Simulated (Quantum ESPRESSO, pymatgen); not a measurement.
# Which functional gets the lattice constants of SiO₂ right?

Stishovite (SiO₂), tetragonal, space group P4₂/mnm (No. 136); a = 4.181 Å and c = 2.667 Å, as measured (doi:10.1007/BF00308155). The cell and the atoms were relaxed at zero pressure with seven functionals in Quantum ESPRESSO.

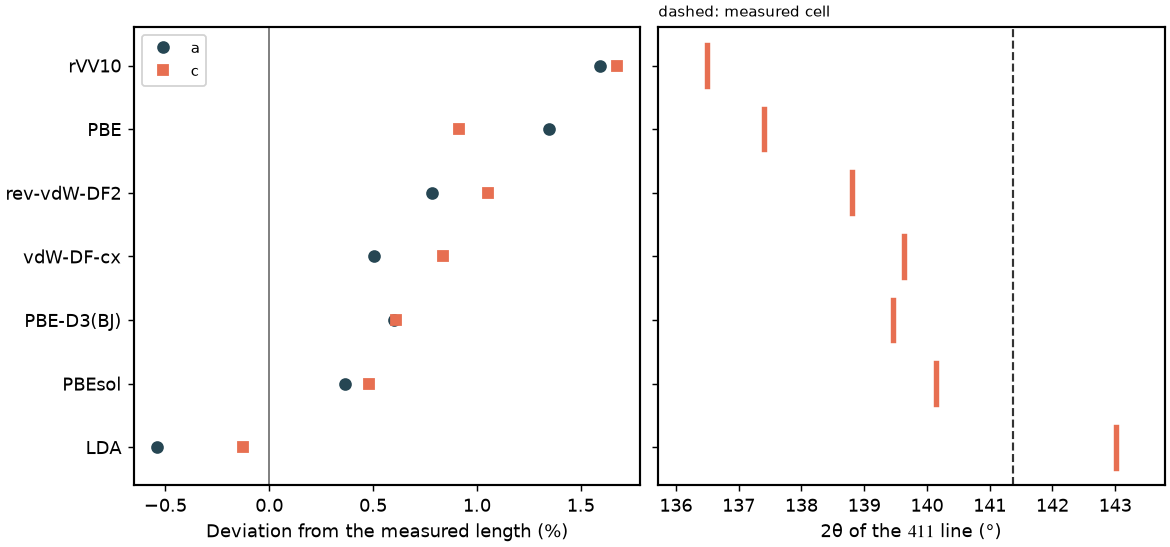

The volume deviates by −1.2 % with LDA, the smallest cell, to +4.9 % with rVV10, the largest. LDA, PBEsol and PBE follow in their usual order: LDA binds most strongly, PBE least. The dispersion correction in PBE-D3(BJ) makes the cell's volume 1.8 % smaller than with PBE alone. In a powder pattern that matters: with Co Kα₁ radiation (1.7890 Å) the (411) line stands at 141.37° for the measured cell and between 136.50° and 143.01° for the computed ones. The computed cells leave out thermal expansion and zero-point motion, which usually make a real cell slightly larger; it was measured at 300.15 K.

| functional | a (Å) | c (Å) | volume (%) |
| --- | --- | --- | --- |
| measured | 4.181 | 2.667 |  |
| LDA | 4.159 | 2.663 | −1.2 |
| PBEsol | 4.196 | 2.679 | +1.2 |
| PBE-D3(BJ) | 4.206 | 2.683 | +1.8 |
| vdW-DF-cx | 4.202 | 2.689 | +1.9 |
| rev-vdW-DF2 | 4.214 | 2.695 | +2.6 |
| PBE | 4.237 | 2.691 | +3.6 |
| rVV10 | 4.248 | 2.711 | +4.9 |

Wall times of the underlying runs (SiO2), on shared hosts:

| program | run | level | atoms | k-mesh | cutoff | hardware | wall time |
| --- | --- | --- | --- | --- | --- | --- | --- |
| pymatgen | X-ray powder pattern | – | – | – | – | 4 threads of Arm Neoverse V1 | 2.6 s |
| Quantum ESPRESSO's pw.x | cell relaxation | PBE | 6 | 7×7×10 | 544.2 eV | 4 MPI ranks of Arm Neoverse V1 | 46 s |
| Quantum ESPRESSO's pw.x | cell relaxation | PBEsol | 6 | 7×7×10 | 544.2 eV | 4 MPI ranks of Arm Neoverse V1 | 36 s |
| Quantum ESPRESSO's pw.x | cell relaxation | LDA | 6 | 7×7×10 | 544.2 eV | 4 MPI ranks of Arm Neoverse V1 | 36 s |
| Quantum ESPRESSO's pw.x | cell relaxation | PBE-D3(BJ) | 6 | 7×7×10 | 544.2 eV | 4 MPI ranks of Arm Neoverse V1 | 42 s |
| Quantum ESPRESSO's pw.x | cell relaxation | vdW-DF-cx | 6 | 7×7×10 | 544.2 eV | 4 MPI ranks of Arm Neoverse V1 | 61 s |
| Quantum ESPRESSO's pw.x | cell relaxation | rVV10 | 6 | 7×7×10 | 544.2 eV | 4 MPI ranks of Arm Neoverse V1 | 58 s |
| Quantum ESPRESSO's pw.x | cell relaxation | rev-vdW-DF2 | 6 | 7×7×10 | 544.2 eV | 4 MPI ranks of Arm Neoverse V1 | 64 s |

[This study's Quantum ESPRESSO runs used version 7.5.]
